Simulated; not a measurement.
Molecular dynamics, with input and output: Ge$_{2}$O

Ge$_{2}$O, computed with UKS r2SCAN/6-31G*.

The geometry comes from this level: r2SCAN-D4/def2-TZVP. Figures and captions count atoms from 1; the log counts them from 0 in places.

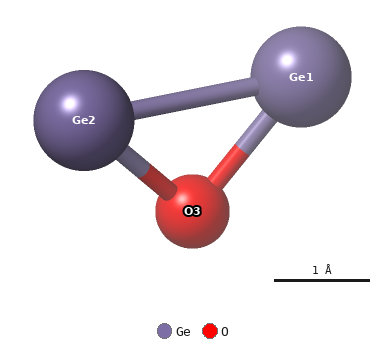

**Figure 1.** The structure as given in the input (ball-and-stick view, seen at an oblique angle; atoms are numbered from 1 in the order of the input). Sticks mark near contacts.

The input
```yaml
crystal:
  periodic: [false, false, false]
  atoms:
    - {symbol: Ge, position_ang: [0.237523, 0.879239, 0.954607]}
    - {symbol: Ge, position_ang: [0.648603, -0.770237, -0.852525]}
    - {symbol: O, position_ang: [-0.886126, -0.109002, -0.102083]}
basis:
  gaussian: {orbitals: "6-31G*"}
magnetization: {spin_polarized: true, initial_magnetization: 0}
hamiltonian: {xc: {name: r2SCAN}}
md: {timestep: 2 fs, n_steps: 15, ensemble: nvt_langevin, temperature: 500, initial_velocities: maxwell_boltzmann, friction: 0.01, seed: 186}
scf: {omitted_lower_state_checks: [starts]}
```

Machine: 4 threads of Arm Neoverse N1, 77 GiB of memory available, shared host.

Launched with:
```bash
dft run in.yaml --threads 4 --pin off --events-out ev --progress --plain --max-ram 3916MiB
```

What the program printed
```
Functional definition: r2SCAN
  name "r2SCAN"
  cite "Furness, Kaplan, Ning, Perdew & Sun, J. Phys. Chem. Lett. 11, 8208 (2020) doi:10.1021/acs.jpclett.0c02405"
  cite "Furness, Kaplan, Ning, Perdew & Sun, J. Phys. Chem. Lett. 11, 9248 (2020) doi:10.1021/acs.jpclett.0c03077"
  parent r2scan
  parameter k0 = 0.174
  parameter k1 = 0.065
  parameter a1 = 4.9479
  exchange = r2scan_x(k0 = k0, k1 = k1, a1 = a1)
  correlation = r2scan_c
these checks for a lower state are left out or cut short: starts
845 factors; their error is unknown
mean field evaluation 1: about -115059.2003 eV, gradient 4.3e1 eV
mean field evaluation 2: about -114917.2454 eV, gradient 1.4e2 eV
mean field evaluation 4: about -115065.5982 eV, gradient 1.1e1 eV
mean field evaluation 8: about -115066.1739 eV, gradient 3.4e-2 eV
mean field evaluation 16: about -115066.1606 eV, gradient 1.2e-5 eV
mean field evaluation 32: about -115066.1606 eV, gradient 1.2e-5 eV
mean field -115066.16059115 eV, -4228.6034070799 hartree, gradient 2.8e-8 eV, S^2 0.015354; 1 other end points of the search recorded, 0 dependent functions left out
the calculation of the forces begins
reference -115066.16060497 eV, -4228.6034075878 hartree; 36, 36 occupied and 49, 49 virtual orbitals, 845 factors
md step     0: t =     0.00 fs  T =   333.3 K  F+E_penalty+E_count = -115066.16059115 eV  E_kin = 0.129260 eV  (162 SCF iters)
these checks for a lower state are left out or cut short: starts, cluster_reference, orbital_swaps, neighbouring_geometries, increment
845 factors; their error is unknown
mean field -115066.16327205 eV, -4228.6035056010 hartree, gradient 9.3e-6 eV, S^2 0.021735; 0 other end points of the search recorded, 0 dependent functions left out
[... from here on the field's lines of each further geometry are left out, up to the last ...]
md step     1: t =     2.00 fs  T =   374.0 K  F+E_penalty+E_count = -115066.16327205 eV  E_kin = 0.145044 eV  (63 SCF iters)
md step     2: t =     4.00 fs  T =   361.1 K  F+E_penalty+E_count = -115066.16397338 eV  E_kin = 0.140034 eV  (65 SCF iters)
md step     3: t =     6.00 fs  T =   330.0 K  F+E_penalty+E_count = -115066.16046019 eV  E_kin = 0.127965 eV  (111 SCF iters)
md step     4: t =     8.00 fs  T =   298.9 K  F+E_penalty+E_count = -115066.15315778 eV  E_kin = 0.115905 eV  (108 SCF iters)
md step     5: t =    10.00 fs  T =   229.1 K  F+E_penalty+E_count = -115066.14505872 eV  E_kin = 0.088828 eV  (106 SCF iters)
md step     6: t =    12.00 fs  T =   245.9 K  F+E_penalty+E_count = -115066.13874591 eV  E_kin = 0.095350 eV  (95 SCF iters)
md step     7: t =    14.00 fs  T =   193.6 K  F+E_penalty+E_count = -115066.13463559 eV  E_kin = 0.075062 eV  (98 SCF iters)
md step     8: t =    16.00 fs  T =   161.0 K  F+E_penalty+E_count = -115066.13253099 eV  E_kin = 0.062444 eV  (88 SCF iters)
md step     9: t =    18.00 fs  T =   155.7 K  F+E_penalty+E_count = -115066.13097782 eV  E_kin = 0.060375 eV  (59 SCF iters)
md step    10: t =    20.00 fs  T =   176.2 K  F+E_penalty+E_count = -115066.12969263 eV  E_kin = 0.068328 eV  (64 SCF iters)
md step    11: t =    22.00 fs  T =   156.7 K  F+E_penalty+E_count = -115066.12718172 eV  E_kin = 0.060751 eV  (62 SCF iters)
md step    12: t =    24.00 fs  T =   132.5 K  F+E_penalty+E_count = -115066.12549898 eV  E_kin = 0.051393 eV  (61 SCF iters)
md step    13: t =    26.00 fs  T =   144.0 K  F+E_penalty+E_count = -115066.12594297 eV  E_kin = 0.055839 eV  (65 SCF iters)
md step    14: t =    28.00 fs  T =   207.0 K  F+E_penalty+E_count = -115066.12764166 eV  E_kin = 0.080259 eV  (88 SCF iters)
the calculation of the forces begins
reference -115066.12922887 eV, -4228.6022545373 hartree; 36, 36 occupied and 49, 49 virtual orbitals, 845 factors
these checks for a lower state are left out or cut short: starts
845 factors; their error is unknown
mean field -115066.12921506 eV, -4228.6022540299 hartree, gradient 4.9e-6 eV, S^2 0.071274; 0 other end points of the search recorded, 0 dependent functions left out
the calculation of the forces begins
reference -115066.12922887 eV, -4228.6022545373 hartree; 36, 36 occupied and 49, 49 virtual orbitals, 845 factors
md step    15: t =    30.00 fs  T =   171.3 K  F+E_penalty+E_count = -115066.12921506 eV  E_kin = 0.066418 eV  (31 SCF iters)
```

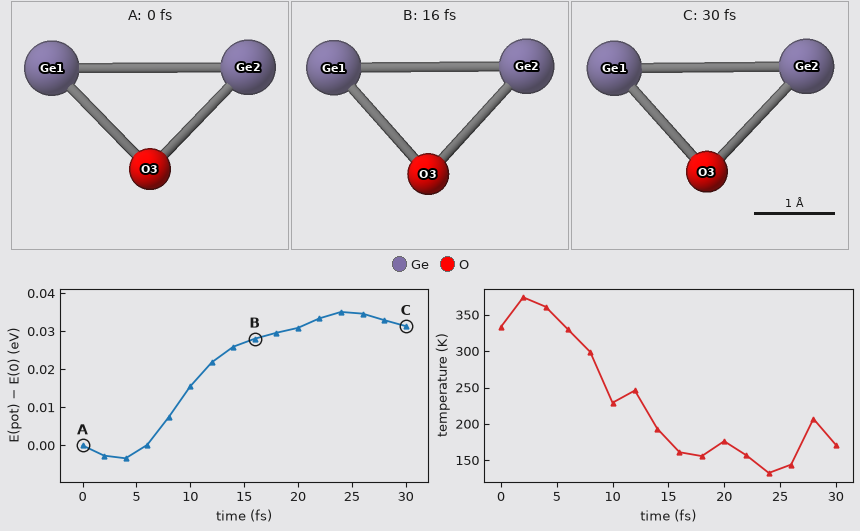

**Figure 2.** Frames of the molecular dynamics (ball-and-stick, seen at a tilt) above the curves, on which the letters mark them. The trajectory kept here has 16 frames over 30 fs. The temperature starts at 333 K, ranges from 133 to 374 K and averages 163 K over the second half. The potential energy ends 0.031 eV above its first value. After an unweighted best fit of the last frame on the first, the root-mean-square displacement is 0.04 Å.

```
Total energy: -115066.12922887 eV, -4228.6022545373 hartree
Atom 0 at     0.190647     0.785118     0.983673 Å, force     0.221671     0.739727     0.903499 eV/Å
Atom 1 at     0.658013    -0.737709    -0.848458 Å, force    -0.146689    -0.344056    -0.421542 eV/Å
Atom 2 at    -0.946760    -0.093181    -0.115428 Å, force    -0.074982    -0.395671    -0.481957 eV/Å
Dipole moment:     0.328781     0.023942     0.038936 e Å
Checks for a lower state left out: starts
```

Trajectory as extended XYZ (Å, eV, eV/Å), 16 frames, from step=0 to step=15
```
3
Properties=species:S:1:pos:R:3:forces:R:3 step=0 time_fs=0.0 energy=-115066.16059 temperature=333.3
Ge    0.2375    0.8792    0.9546    0.2340   0.2692   0.2892
Ge    0.6486   -0.7702   -0.8525    0.3503  -0.1973  -0.2219
O    -0.8861   -0.1090   -0.1021   -0.5843  -0.0719  -0.0673
3
Properties=species:S:1:pos:R:3:forces:R:3 step=1 time_fs=2.0 energy=-115066.16327 temperature=374.0
Ge    0.2362    0.8718    0.9546    0.1322   0.2703   0.2960
Ge    0.6514   -0.7639   -0.8517    0.2400  -0.2161  -0.2409
O    -0.8972   -0.1071   -0.1094   -0.3722  -0.0542  -0.0551
3
Properties=species:S:1:pos:R:3:forces:R:3 step=2 time_fs=4.0 energy=-115066.16397 temperature=361.1
Ge    0.2345    0.8648    0.9548   -0.0106   0.2385   0.2650
Ge    0.6540   -0.7585   -0.8506    0.0908  -0.2190  -0.2437
O    -0.9115   -0.1062   -0.1180   -0.0802  -0.0196  -0.0213
3
Properties=species:S:1:pos:R:3:forces:R:3 step=3 time_fs=6.0 energy=-115066.16046 temperature=330.0
Ge    0.2323    0.8584    0.9555   -0.1593   0.1985   0.2223
Ge    0.6564   -0.7534   -0.8496   -0.0692  -0.2141  -0.2398
O    -0.9268   -0.1065   -0.1251    0.2285   0.0156   0.0175
3
Properties=species:S:1:pos:R:3:forces:R:3 step=4 time_fs=8.0 energy=-115066.15316 temperature=298.9
Ge    0.2301    0.8515    0.9560   -0.2671   0.1939   0.2175
Ge    0.6578   -0.7487   -0.8487   -0.2159  -0.2147  -0.2436
O    -0.9410   -0.1043   -0.1296    0.4830   0.0208   0.0261
3
Properties=species:S:1:pos:R:3:forces:R:3 step=5 time_fs=10.0 energy=-115066.14506 temperature=229.1
Ge    0.2282    0.8438    0.9568   -0.3225   0.2191   0.2453
Ge    0.6588   -0.7465   -0.8478   -0.3366  -0.2141  -0.2480
O    -0.9521   -0.0994   -0.1318    0.6592  -0.0049   0.0028
3
Properties=species:S:1:pos:R:3:forces:R:3 step=6 time_fs=12.0 energy=-115066.13875 temperature=245.9
Ge    0.2259    0.8354    0.9586   -0.3319   0.2611   0.2932
Ge    0.6601   -0.7452   -0.8475   -0.4132  -0.2156  -0.2557
O    -0.9586   -0.0944   -0.1324    0.7451  -0.0455  -0.0375
3
Properties=species:S:1:pos:R:3:forces:R:3 step=7 time_fs=14.0 energy=-115066.13464 temperature=193.6
Ge    0.2236    0.8281    0.9620   -0.3267   0.2916   0.3296
Ge    0.6620   -0.7430   -0.8482   -0.4597  -0.2128  -0.2586
O    -0.9619   -0.0901   -0.1333    0.7864  -0.0788  -0.0710
3
Properties=species:S:1:pos:R:3:forces:R:3 step=8 time_fs=16.0 energy=-115066.13253 temperature=161.0
Ge    0.2203    0.8222    0.9659   -0.3181   0.3068   0.3487
Ge    0.6635   -0.7411   -0.8488   -0.4868  -0.2051  -0.2555
O    -0.9640   -0.0865   -0.1352    0.8049  -0.1017  -0.0932
3
Properties=species:S:1:pos:R:3:forces:R:3 step=9 time_fs=18.0 energy=-115066.13098 temperature=155.7
Ge    0.2158    0.8166    0.9687   -0.2911   0.3384   0.3876
Ge    0.6644   -0.7404   -0.8486   -0.4986  -0.2051  -0.2605
O    -0.9656   -0.0836   -0.1365    0.7897  -0.1333  -0.1271
3
Properties=species:S:1:pos:R:3:forces:R:3 step=10 time_fs=20.0 energy=-115066.12969 temperature=176.2
Ge    0.2113    0.8105    0.9714   -0.2321   0.3948   0.4584
Ge    0.6650   -0.7399   -0.8481   -0.4959  -0.2113  -0.2714
O    -0.9657   -0.0805   -0.1348    0.7280  -0.1835  -0.1871
3
Properties=species:S:1:pos:R:3:forces:R:3 step=11 time_fs=22.0 energy=-115066.12718 temperature=156.7
Ge    0.2074    0.8044    0.9737   -0.1591   0.4703   0.5542
Ge    0.6652   -0.7388   -0.8473   -0.4837  -0.2288  -0.2935
O    -0.9655   -0.0791   -0.1299    0.6428  -0.2415  -0.2607
3
Properties=species:S:1:pos:R:3:forces:R:3 step=12 time_fs=24.0 energy=-115066.12550 temperature=132.5
Ge    0.2035    0.7989    0.9758   -0.0765   0.5492   0.6548
Ge    0.6644   -0.7379   -0.8464   -0.4453  -0.2548  -0.3239
O    -0.9639   -0.0793   -0.1251    0.5217  -0.2943  -0.3309
3
Properties=species:S:1:pos:R:3:forces:R:3 step=13 time_fs=26.0 energy=-115066.12594 temperature=144.0
Ge    0.1992    0.7941    0.9778    0.0317   0.6285   0.7575
Ge    0.6631   -0.7374   -0.8468   -0.3679  -0.2828  -0.3549
O    -0.9590   -0.0809   -0.1213    0.3362  -0.3457  -0.4026
3
Properties=species:S:1:pos:R:3:forces:R:3 step=14 time_fs=28.0 energy=-115066.12764 temperature=207.0
Ge    0.1947    0.7896    0.9802    0.1334   0.6916   0.8402
Ge    0.6609   -0.7373   -0.8478   -0.2632  -0.3133  -0.3877
O    -0.9530   -0.0863   -0.1184    0.1298  -0.3784  -0.4525
3
Properties=species:S:1:pos:R:3:forces:R:3 step=15 time_fs=30.0 energy=-115066.12921 temperature=171.3
Ge    0.1906    0.7851    0.9837    0.2217   0.7397   0.9035
Ge    0.6580   -0.7377   -0.8485   -0.1467  -0.3441  -0.4215
O    -0.9468   -0.0932   -0.1154   -0.0750  -0.3957  -0.4820
```

Results in brief

| quantity | value |
| --- | --- |
| outcome | finished |
| mean temperature over the second half | 163 K |
| trajectory | 15 steps, 30 fs |
| ensemble | nvt_langevin |
| temperature in the input | 500 K |
| time step | 2 fs |
| potential energy (last step) | −115066.1292 eV |
| ⟨S²⟩ (last step) | 0.071 |
| SCF solution under orbital rotations (last step) | stable |
| largest force (length of the vector) (last step) | 1.189 eV/Å |
| dipole moment (last step) | 1.59 D |
| wall time | 2.9 min (CPU time 11 min) |
| peak memory | 0.29 GiB |

Remarks

So short a trajectory is not equilibrated. The logged temperature at the start can lie below the typed one, since it is counted over all degrees of freedom. The temperature stays far from the 500 K of the thermostat over the second half: the run isn't equilibrated.
